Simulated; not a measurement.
**CH₃B (triplet): correlated methods under varied settings at a displaced geometry (v2)**

What do other methods and options give for CH₃B (triplet) at this geometry, and how long do they take?

Computed with an electronic-structure code, Gaussian basis. Level: the settings change from run to run.

20 further runs of the same task are left out: 7 that didn't finish, 13 set aside as unsound or not needed.

### 1 What is computed

The geometry is a PBE0/def2-TZVP stationary point (not a proven minimum) with its atoms shifted at random (size 0.100 Å).

5 atoms, charge 0, spin multiplicity 3.

Atoms are counted from 1 here; the program's logs count them from 0.

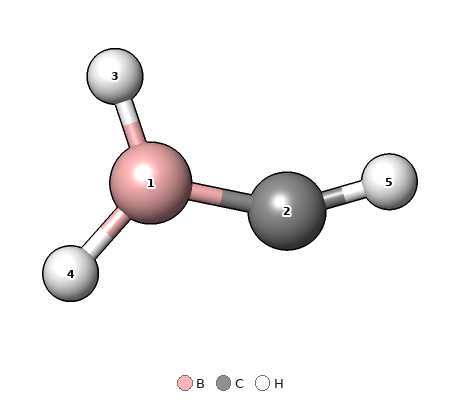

The structure; boron pink, carbon grey, hydrogen white; atoms are numbered from 1 in the order of the file.

### 2 BCCD(T) on ROHF/def2-mTZVP

Contents of in.yaml:

```yaml
crystal:
  periodic: [false, false, false]
  atoms:
    - {symbol: B, position_ang: [0.084481, 0.054338, 0.736588]}
    - {symbol: C, position_ang: [-0.080393, -0.089129, -0.740590]}
    - {symbol: H, position_ang: [-0.003773, 1.128830, 1.227613]}
    - {symbol: H, position_ang: [0.079336, -0.984025, 1.473584]}
    - {symbol: H, position_ang: [-0.023723, 0.334437, -1.776787]}
basis:
  gaussian: {orbitals: def2-mTZVP}
magnetization: {spin_polarized: false, initial_magnetization: 2}
correlation: {method: bccd_t, electrons: all}
```

Run with:

```console
dft run in.yaml --threads 1 --pin off --events-out ev --progress --plain --max-ram 2393MiB
```

Standard output:

```text
Functional definition: HF
  name "HF"
  cite "Fock, Z. Phys. 61, 126 (1930) doi:10.1007/BF01340294"
  parent pbe
  exchange = exact_x
  correlation = 0
460 factors; integrals over basis functions are off by at most 1.5e-3 eV
mean field evaluation 1: about -1745.3371 eV, gradient 1.4e1 eV
mean field evaluation 2: about -1745.3391 eV, gradient 1.4e1 eV
mean field evaluation 4: about -1746.7934 eV, gradient 2.0e0 eV
mean field evaluation 8: about -1746.8189 eV, gradient 1.3e-3 eV
mean field evaluation 16: about -1746.8173 eV, gradient 2.8e-1 eV
mean field -1746.81887072 eV, -64.1944094627 hartree, gradient 4.3e-6 eV, S^2 2.000000; 0 other end points of the search recorded, 0 dependent functions left out
reference -1746.81887072 eV, -64.1944094627 hartree; 8, 6 occupied and 39, 41 virtual orbitals, 460 factors
second order -5.23392021 eV of doubles, -0.09524674 eV of singles
cycle   1  -5.99397095 eV  change   -6.6e-1 eV  update   6.0e-2
cycle   2  -6.21015399 eV  change   -2.2e-1 eV  update   2.3e-2
cycle   3  -6.23156897 eV  change   -2.1e-2 eV  update   1.1e-2
cycle   4  -6.22611523 eV  change    5.5e-3 eV  update   5.6e-3
cycle   5  -6.22559591 eV  change    5.2e-4 eV  update   2.0e-3
cycle   6  -6.22563130 eV  change   -3.5e-5 eV  update   6.1e-4
cycle   7  -6.22551785 eV  change    1.1e-4 eV  update   2.5e-4
cycle   8  -6.22556636 eV  change   -4.9e-5 eV  update   1.1e-4
cycle   9  -6.22553344 eV  change    3.3e-5 eV  update   4.8e-5
cycle  10  -6.22553861 eV  change   -5.2e-6 eV  update   2.2e-5
cycle  11  -6.22553519 eV  change    3.4e-6 eV  update   1.1e-5
perturbative correction -0.15678898 eV, -0.0057618886 hartree
Total energy: -1753.20119489 eV, -64.4289555496 hartree
```

Run time: 2.5 s. Hardware: 1 thread of Arm Neoverse V1, shared host.

From the report: correlation -6.3823 eV; largest double amplitude 0.02.

### 3 NEVPT4(SD)(2,6)/STO-3G

Changes to in.yaml since step 2:

```diff
@@ -9,4 +9,4 @@
 basis:
-  gaussian: {orbitals: def2-mTZVP}
+  gaussian: {orbitals: STO-3G}
 magnetization: {spin_polarized: false, initial_magnetization: 2}
-correlation: {method: bccd_t, electrons: all}
+correlation: {method: fic_nevpt4_sd, electrons: valence, active_space: {window: {electrons: 2, orbitals: 6}}}
```

Same command.

Standard output:

```text
Functional definition: HF
  name "HF"
  cite "Fock, Z. Phys. 61, 126 (1930) doi:10.1007/BF01340294"
  parent pbe
  exchange = exact_x
  correlation = 0
168 factors; integrals over basis functions are off by at most 4.9e-5 eV
mean field evaluation 1: about -1723.4976 eV, gradient 1.2e1 eV
mean field evaluation 2: about -1723.5164 eV, gradient 1.2e1 eV
mean field evaluation 4: about -1724.6630 eV, gradient 9.7e-1 eV
mean field evaluation 8: about -1724.6748 eV, gradient 1.9e-2 eV
mean field -1724.67477947 eV, -63.3806291188 hartree, gradient 2.3e-6 eV, S^2 2.000000; 0 other end points of the search recorded, 0 dependent functions left out
reference -1724.67477947 eV, -63.3806291188 hartree; 8, 6 occupied and 5, 7 virtual orbitals, 168 factors
state -1724.69275871 eV, -63.3812898437 hartree
state -1724.69275871 eV, -63.3812898437 hartree; corrected -1727.04161873 eV, -63.4676088573 hartree
WARN: 2 active orbitals are nearly empty or full. The corrections depend on them more than the energy does, and are more stable in an active space without them
Total energy: -1727.04161873 eV, -63.4676088573 hartree
```

It took 0.51 s on 1 thread of Arm Neoverse V1, shared host.

From the report: 36 determinants; active occupations 1.00, 1.00, 0.00, 0.00, 0.00, 0.00. The report marks this result as in doubt.

### 4 MRCISD+Q(14,8)/STO-3G

Changes to in.yaml since step 3:

```diff
@@ -9,4 +9,4 @@
 basis:
-  gaussian: {orbitals: STO-3G}
+  gaussian: {orbitals: STO-3G, point_charges: [{charge: 1.00, position_ang: [3.421, -0.333, 0.519]}]}
 magnetization: {spin_polarized: false, initial_magnetization: 2}
-correlation: {method: fic_nevpt4_sd, electrons: valence, active_space: {window: {electrons: 2, orbitals: 6}}}
+correlation: {method: fic_mrcisd_q, electrons: all, active_space: {window: {electrons: 14, orbitals: 8}}}
```

Launched as before.

Standard output:

```text
Functional definition: HF
  name "HF"
  cite "Fock, Z. Phys. 61, 126 (1930) doi:10.1007/BF01340294"
  parent pbe
  exchange = exact_x
  correlation = 0
168 factors; integrals over basis functions are off by at most 4.9e-5 eV
mean field evaluation 1: about -1723.4079 eV, gradient 1.2e1 eV
mean field evaluation 2: about -1723.4267 eV, gradient 1.2e1 eV
mean field evaluation 4: about -1724.5599 eV, gradient 9.3e-1 eV
mean field evaluation 8: about -1724.5748 eV, gradient 3.4e-5 eV
mean field -1724.57480501 eV, -63.3769551253 hartree, gradient 1.2e-6 eV, S^2 2.000000; 0 other end points of the search recorded, 0 dependent functions left out
reference -1724.57480501 eV, -63.3769551253 hartree; 8, 6 occupied and 5, 7 virtual orbitals, 168 factors
state -1724.57481383 eV, -63.3769554493 hartree
contracted CI cycle   1: correlation 0.00000000 eV, 0.0000000000 hartree, residual 1.09e1 eV
contracted CI cycle   2: correlation -2.35971268 eV, -0.0867178414 hartree, residual 2.44e0 eV
contracted CI cycle   3: correlation -2.46390616 eV, -0.0905468814 hartree, residual 5.13e-1 eV
contracted CI cycle   4: correlation -2.46951818 eV, -0.0907531193 hartree, residual 1.16e-1 eV
contracted CI cycle   5: correlation -2.46986668 eV, -0.0907659265 hartree, residual 4.08e-2 eV
contracted CI cycle   6: correlation -2.46990660 eV, -0.0907673934 hartree, residual 1.04e-2 eV
contracted CI cycle   7: correlation -2.46990920 eV, -0.0907674891 hartree, residual 3.27e-3 eV
contracted CI cycle   8: correlation -2.46990945 eV, -0.0907674982 hartree, residual 9.27e-4 eV
state -1724.57481383 eV, -63.3769554493 hartree; corrected -1727.19567528 eV, -63.4732703312 hartree
Total energy: -1727.19567528 eV, -63.4732703312 hartree
```

It took 0.67 s on 1 thread of Arm Neoverse V1, shared host; peak memory 0.25 GiB.

From the report: 64 determinants; active occupations 2.00, 2.00, 2.00, 2.00, 2.00, 2.00, 1.00, 1.00.

### 5 MP2 on ROHF/cc-pVDZ

Changes to in.yaml since step 4:

```diff
@@ -9,4 +9,4 @@
 basis:
-  gaussian: {orbitals: STO-3G, point_charges: [{charge: 1.00, position_ang: [3.421, -0.333, 0.519]}]}
+  gaussian: {orbitals: cc-pVDZ, point_charges: [{charge: -1.00, position_ang: [4.480, 0.071, 0.517]}]}
 magnetization: {spin_polarized: false, initial_magnetization: 2}
-correlation: {method: fic_mrcisd_q, electrons: all, active_space: {window: {electrons: 14, orbitals: 8}}}
+correlation: {method: mp2, electrons: outside_noble_gas}
```

Launched as before.

Standard output:

```text
Functional definition: HF
  name "HF"
  cite "Fock, Z. Phys. 61, 126 (1930) doi:10.1007/BF01340294"
  parent pbe
  exchange = exact_x
  correlation = 0
394 factors; integrals over basis functions are off by at most 7.2e-4 eV
mean field evaluation 1: about -1745.3154 eV, gradient 1.3e1 eV
mean field evaluation 2: about -1745.3159 eV, gradient 1.3e1 eV
mean field evaluation 4: about -1746.6446 eV, gradient 1.3e0 eV
mean field evaluation 8: about -1746.6594 eV, gradient 8.2e-4 eV
mean field -1746.65942040 eV, -64.1885497714 hartree, gradient 2.4e-6 eV, S^2 2.000000; 0 other end points of the search recorded, 0 dependent functions left out
mean field evaluation 16: about -1746.8209 eV, gradient 6.9e-1 eV
2 core orbitals not correlated: weight in the atoms' cores, before any rotation towards them, 1.000 or more for the frozen orbitals, at most 0.000 for the correlated occupied ones
reference -1746.65942040 eV, -64.1885497714 hartree; 6, 4 occupied and 35, 37 virtual orbitals, 394 factors
second order -4.65739766 eV of doubles, -0.09408874 eV of singles
Total energy: -1751.41090680 eV, -64.3631636759 hartree
```

Run time: 0.25 s. Hardware: 1 thread of Arm Neoverse V1, shared host.

### 6 BCCD on ROHF/6-31G*

Changes to in.yaml since step 5:

```diff
@@ -9,4 +9,5 @@
 basis:
-  gaussian: {orbitals: cc-pVDZ, point_charges: [{charge: -1.00, position_ang: [4.480, 0.071, 0.517]}]}
+  gaussian: {orbitals: "6-31G*"}
 magnetization: {spin_polarized: false, initial_magnetization: 2}
-correlation: {method: mp2, electrons: outside_noble_gas}
+correlation: {method: bccd, electrons: all}
+scf: {lower_state_search: off}
```

Launched as before.

Standard output:

```text
Functional definition: HF
  name "HF"
  cite "Fock, Z. Phys. 61, 126 (1930) doi:10.1007/BF01340294"
  parent pbe
  exchange = exact_x
  correlation = 0
these checks for a lower state are left out or cut short: stability, starts, cluster_reference, orbital_swaps, neighbouring_geometries, increment
380 factors; integrals over basis functions are off by at most 1.2e-3 eV
mean field evaluation 1: about -1745.1165 eV, gradient 1.3e1 eV
mean field evaluation 2: about -1745.1186 eV, gradient 1.3e1 eV
mean field evaluation 4: about -1746.3797 eV, gradient 1.1e0 eV
mean field evaluation 8: about -1746.3928 eV, gradient 7.5e-4 eV
mean field -1746.39282827 eV, -64.1787526912 hartree, gradient 7.2e-6 eV, S^2 2.000000; 0 other end points of the search recorded, 0 dependent functions left out
reference -1746.39282827 eV, -64.1787526912 hartree; 8, 6 occupied and 28, 30 virtual orbitals, 380 factors
second order -4.46477907 eV of doubles, -0.09547869 eV of singles
cycle   1  -5.19415145 eV  change   -6.3e-1 eV  update   5.9e-2
cycle   2  -5.40061117 eV  change   -2.1e-1 eV  update   2.3e-2
cycle   3  -5.42150634 eV  change   -2.1e-2 eV  update   1.1e-2
cycle   4  -5.41626054 eV  change    5.2e-3 eV  update   5.2e-3
cycle   5  -5.41558208 eV  change    6.8e-4 eV  update   1.9e-3
cycle   6  -5.41572821 eV  change   -1.5e-4 eV  update   5.4e-4
cycle   7  -5.41568514 eV  change    4.3e-5 eV  update   2.4e-4
cycle   8  -5.41570487 eV  change   -2.0e-5 eV  update   1.0e-4
cycle   9  -5.41566933 eV  change    3.6e-5 eV  update   4.6e-5
cycle  10  -5.41567822 eV  change   -8.9e-6 eV  update   2.1e-5
cycle  11  -5.41567714 eV  change    1.1e-6 eV  update   9.4e-6
Total energy: -1751.80850540 eV, -64.3777751551 hartree
Checks for a lower state left out: stability, starts, cluster_reference, orbital_swaps, neighbouring_geometries, increment
```

Run time: 0.88 s. Hardware: 1 thread of Arm Neoverse V1, shared host.

From the report: correlation -5.4157 eV; largest double amplitude 0.03.

### 7 BCCD on UHF/6-31G

Changes to in.yaml since step 6:

```diff
@@ -9,5 +9,6 @@
 basis:
-  gaussian: {orbitals: "6-31G*"}
-magnetization: {spin_polarized: false, initial_magnetization: 2}
+  gaussian: {orbitals: 6-31G}
+magnetization: {spin_polarized: true, initial_magnetization: 2}
 correlation: {method: bccd, electrons: all}
-scf: {lower_state_search: off}
+scf: {lower_state_search: light}
+output: {forces: true}
```

The command is unchanged.

Standard output:

```text
Functional definition: HF
  name "HF"
  cite "Fock, Z. Phys. 61, 126 (1930) doi:10.1007/BF01340294"
  parent pbe
  exchange = exact_x
  correlation = 0
349 factors; integrals over basis functions are off by at most 2.9e-4 eV
mean field evaluation 1: about -1744.7656 eV, gradient 9.6e0 eV
mean field evaluation 2: about -1744.7657 eV, gradient 9.6e0 eV
mean field evaluation 4: about -1745.9436 eV, gradient 1.3e0 eV
mean field evaluation 8: about -1745.9860 eV, gradient 5.7e-5 eV
mean field evaluation 16: about -1745.9452 eV, gradient 1.3e0 eV
mean field -1745.98571391 eV, -64.1637915147 hartree, gradient 2.5e-6 eV, S^2 2.019219; 1 other end points of the search recorded, 0 dependent functions left out
reference -1745.98571391 eV, -64.1637915147 hartree; 8, 6 occupied and 16, 18 virtual orbitals, 349 factors
second order -2.78299253 eV of doubles, -0.00000000 eV of singles
cycle   1  -3.28915424 eV  change   -5.1e-1 eV  update   5.6e-2
cycle   2  -3.50712486 eV  change   -2.2e-1 eV  update   2.6e-2
cycle   3  -3.53065300 eV  change   -2.4e-2 eV  update   1.1e-2
cycle   4  -3.52688960 eV  change    3.8e-3 eV  update   4.2e-3
cycle   5  -3.52629946 eV  change    5.9e-4 eV  update   1.5e-3
cycle   6  -3.52575176 eV  change    5.5e-4 eV  update   5.0e-4
cycle   7  -3.52573559 eV  change    1.6e-5 eV  update   1.9e-4
cycle   8  -3.52574880 eV  change   -1.3e-5 eV  update   8.0e-5
cycle   9  -3.52571141 eV  change    3.7e-5 eV  update   3.2e-5
cycle  10  -3.52572247 eV  change   -1.1e-5 eV  update   1.3e-5
cycle  11  -3.52572325 eV  change   -7.8e-7 eV  update   6.6e-6
cycle  12  -3.52572510 eV  change   -1.9e-6 eV  update   3.2e-6
cycle  13  -3.52572282 eV  change    2.3e-6 eV  update   1.4e-6
the calculation of the forces begins
mean field evaluation 32: about -1745.9857 eV, gradient 2.5e-6 eV
Total energy: -1749.51143673 eV, -64.2933594383 hartree
Atom 0 at     0.084481     0.054338     0.736588 Å, force    -0.694082    -1.248639     1.366812 eV/Å
Atom 1 at    -0.080393    -0.089129    -0.740590 Å, force     0.342838    -0.152274    -2.100660 eV/Å
Atom 2 at    -0.003773     1.128830     1.227613 Å, force     0.294999     0.500888     0.446745 eV/Å
Atom 3 at     0.079336    -0.984025     1.473584 Å, force     0.217900     1.093880    -0.684495 eV/Å
Atom 4 at    -0.023723     0.334437    -1.776787 Å, force    -0.161654    -0.193854     0.971598 eV/Å
Dipole moment:     0.029655     0.092862    -0.204338 e Å
```

It took 1.2 s on 1 thread of Arm Neoverse V1, shared host.

From the report: ⟨S²⟩ of the determinant 2.019 (pure triplet: 2.00); correlation -3.5257 eV; largest double amplitude 0.03.

### 8 NEVPT2(6,5)/STO-3G

Changes to in.yaml since step 7:

```diff
@@ -9,6 +9,5 @@
 basis:
-  gaussian: {orbitals: 6-31G}
-magnetization: {spin_polarized: true, initial_magnetization: 2}
-correlation: {method: bccd, electrons: all}
-scf: {lower_state_search: light}
+  gaussian: {orbitals: STO-3G}
+magnetization: {spin_polarized: false, initial_magnetization: 2}
+correlation: {method: sc_nevpt2, electrons: valence, active_space: {window: {electrons: 6, orbitals: 5}}}
 output: {forces: true}
```

Launched as before.

Standard output:

```text
Functional definition: HF
  name "HF"
  cite "Fock, Z. Phys. 61, 126 (1930) doi:10.1007/BF01340294"
  parent pbe
  exchange = exact_x
  correlation = 0
168 factors; integrals over basis functions are off by at most 4.9e-5 eV
mean field evaluation 1: about -1723.4976 eV, gradient 1.2e1 eV
mean field evaluation 2: about -1723.5164 eV, gradient 1.2e1 eV
mean field evaluation 4: about -1724.6630 eV, gradient 9.7e-1 eV
mean field evaluation 8: about -1724.6748 eV, gradient 1.9e-2 eV
mean field -1724.67477947 eV, -63.3806291188 hartree, gradient 2.3e-6 eV, S^2 2.000000; 0 other end points of the search recorded, 0 dependent functions left out
reference -1724.67477947 eV, -63.3806291188 hartree; 8, 6 occupied and 5, 7 virtual orbitals, 168 factors
state -1725.31723671 eV, -63.4042389869 hartree
state -1725.31723671 eV, -63.4042389869 hartree; corrected -1726.58323034 eV, -63.4507633949 hartree
the calculation of the forces begins
Total energy: -1726.58323034 eV, -63.4507633949 hartree
Atom 0 at     0.084481     0.054338     0.736588 Å, force    -0.913238    -1.379597     1.834190 eV/Å
Atom 1 at    -0.080393    -0.089129    -0.740590 Å, force     0.341727    -0.750052    -1.113665 eV/Å
Atom 2 at    -0.003773     1.128830     1.227613 Å, force     0.413800    -0.257340     0.140461 eV/Å
Atom 3 at     0.079336    -0.984025     1.473584 Å, force     0.248669     2.171728    -1.495372 eV/Å
Atom 4 at    -0.023723     0.334437    -1.776787 Å, force    -0.090958     0.215261     0.634386 eV/Å
Dipole moment:     0.027346     0.034343    -0.182147 e Å
```

Run time: 0.31 s. Hardware: 1 thread of Arm Neoverse V1, shared host.

From the report: 100 determinants; active occupations 2.00, 1.97, 1.00, 1.00, 0.03.

### 9 NEVPT4(SD)(4,4)/6-31G

Changes to in.yaml since step 8:

```diff
@@ -9,5 +9,4 @@
 basis:
-  gaussian: {orbitals: STO-3G}
+  gaussian: {orbitals: 6-31G}
 magnetization: {spin_polarized: false, initial_magnetization: 2}
-correlation: {method: sc_nevpt2, electrons: valence, active_space: {window: {electrons: 6, orbitals: 5}}}
-output: {forces: true}
+correlation: {method: fic_nevpt4_sd, electrons: outside_noble_gas, active_space: {window: {electrons: 4, orbitals: 4}, states: [{multiplicity: 3, weights: [1, 1]}]}}
```

Launched as before.

Standard output:

```text
Functional definition: HF
  name "HF"
  cite "Fock, Z. Phys. 61, 126 (1930) doi:10.1007/BF01340294"
  parent pbe
  exchange = exact_x
  correlation = 0
558 factors; integrals over basis functions are off by at most 1.7e-7 eV
mean field evaluation 1: about -1744.6317 eV, gradient 1.2e1 eV
mean field evaluation 2: about -1744.6317 eV, gradient 1.2e1 eV
mean field evaluation 4: about -1745.8237 eV, gradient 1.1e0 eV
mean field evaluation 8: about -1745.8345 eV, gradient 3.2e-2 eV
mean field -1745.83448507 eV, -64.1582339571 hartree, gradient 1.1e-6 eV, S^2 2.000000; 0 other end points of the search recorded, 0 dependent functions left out
reference -1745.83448507 eV, -64.1582339571 hartree; 8, 6 occupied and 16, 18 virtual orbitals, 558 factors
state -1745.78016200 eV, -64.1562376214 hartree
state -1741.44366062 eV, -63.9968741348 hartree
state -1745.78016200 eV, -64.1562376214 hartree; corrected -1749.40002744 eV, -64.2892652224 hartree
state -1741.44366062 eV, -63.9968741348 hartree; corrected -1745.40534897 eV, -64.1424634963 hartree
Total energy: -1747.40268820 eV, -64.2158643593 hartree
```

It took 0.58 s on 1 thread of Arm Neoverse V1, shared host.

From the report: 36 determinants; active occupations (of the averaged states) 1.51, 1.37, 0.99, 0.13.

### 10 HF/def2-mTZVP

Changes to in.yaml since step 9:

```diff
@@ -9,4 +9,6 @@
 basis:
-  gaussian: {orbitals: 6-31G}
+  gaussian: {orbitals: def2-mTZVP}
 magnetization: {spin_polarized: false, initial_magnetization: 2}
-correlation: {method: fic_nevpt4_sd, electrons: outside_noble_gas, active_space: {window: {electrons: 4, orbitals: 4}, states: [{multiplicity: 3, weights: [1, 1]}]}}
+hamiltonian: {xc: hf}
+scf: {lower_state_search: light}
+output: {orbitals: {seedname: orbitals}}
```

The command is unchanged.

Standard output:

```text
Functional definition: HF
  name "HF"
  cite "Fock, Z. Phys. 61, 126 (1930) doi:10.1007/BF01340294"
  parent pbe
  exchange = exact_x
  correlation = 0
460 factors; integrals over basis functions are off by at most 1.5e-3 eV
mean field evaluation 1: about -1745.3371 eV, gradient 1.4e1 eV
mean field evaluation 2: about -1745.3391 eV, gradient 1.4e1 eV
mean field evaluation 4: about -1746.7934 eV, gradient 2.0e0 eV
mean field evaluation 8: about -1746.8189 eV, gradient 1.3e-3 eV
mean field -1746.81887072 eV, -64.1944094627 hartree, gradient 1.2e-5 eV, S^2 2.000000; 0 other end points of the search recorded, 0 dependent functions left out
reference -1746.81887072 eV, -64.1944094627 hartree; 8, 6 occupied and 39, 41 virtual orbitals, 460 factors
Total energy: -1746.81887072 eV, -64.1944094627 hartree
```

Run time: 0.28 s. Hardware: 1 thread of Arm Neoverse V1, shared host.

### 11 All runs side by side

 † marks a result that the program doubts.

```tsv
level	correlated	functions	energy (eV)	time
BCCD(T) on ROHF/def2-mTZVP	all	47	-1753.2012	2.5 s
NEVPT4(SD)(2,6)/STO-3G †	valence	13	-1727.0416	0.51 s
MRCISD+Q(14,8)/STO-3G (beside a point charge)	all	13	-1727.1957	0.67 s
MP2 on ROHF/cc-pVDZ (beside a point charge)	outside noble gas	43	-1751.4109	0.25 s
BCCD on ROHF/6-31G*	all	36	-1751.8085	0.88 s
BCCD on UHF/6-31G	all	24	-1749.5114	1.2 s
NEVPT2(6,5)/STO-3G	valence	13	-1726.5832	0.31 s
NEVPT4(SD)(4,4)/6-31G (mean of several states)	outside noble gas	24	-1747.4027	0.58 s
HF/def2-mTZVP		47	-1746.8189	0.28 s
```

### 12 What came out

| quantity | value |
| --- | --- |
| runs | 9 |
| quickest | MP2 on ROHF/cc-pVDZ (beside a point charge), 0.25 s |
| slowest | BCCD(T) on ROHF/def2-mTZVP, 2.5 s |

In words: Total energies in different bases, with other cores or another treatment of relativity can't be set against each other. BCCD(T) on ROHF/def2-mTZVP took 10 times as long as MP2 on ROHF/cc-pVDZ (beside a point charge); the jobs differ in more than the method.
